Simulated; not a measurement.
# Band structure of Bi₂Te₃

A single layer of Bi₂Te₃ with a hexagonal cell, 7.3 Å from its lowest to its highest nuclei, with a = 4.386 Å in the plane. The plot shows bands computed with PBEsol and spin–orbit coupling (a plane-wave cutoff of 420 eV and 6 × 6 × 1 k-points). Zero is the top of the valence band.

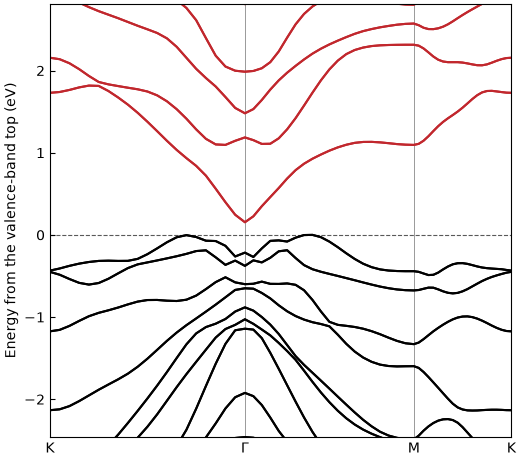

On the lines shown, the highest filled state is between Γ and M (about 40 % of the way from Γ), the lowest empty one at Γ. That makes an indirect gap of 0.15 eV. Vertical transitions start at 0.37 eV, at Γ. Another maximum, between Γ and K (about 30 % of the way from Γ), lies only 3 meV lower. PBEsol as a rule gives too small a gap, so the measured one is probably larger.

| point | highest filled (eV) | lowest empty (eV) | difference (eV) |
| --- | --- | --- | --- |
| K | −0.43 | 1.73 | 2.16 |
| Γ | −0.22 | 0.15 | 0.37 |
| M | −0.44 | 1.09 | 1.54 |

Measured cost: 4.5 min on 4 threads of Arm Neoverse V1, shared host (SCF and bands, PBEsol, spin-orbit, Bi2Te3, 5 atoms, k-mesh 6×6×1, cutoff 420 eV).
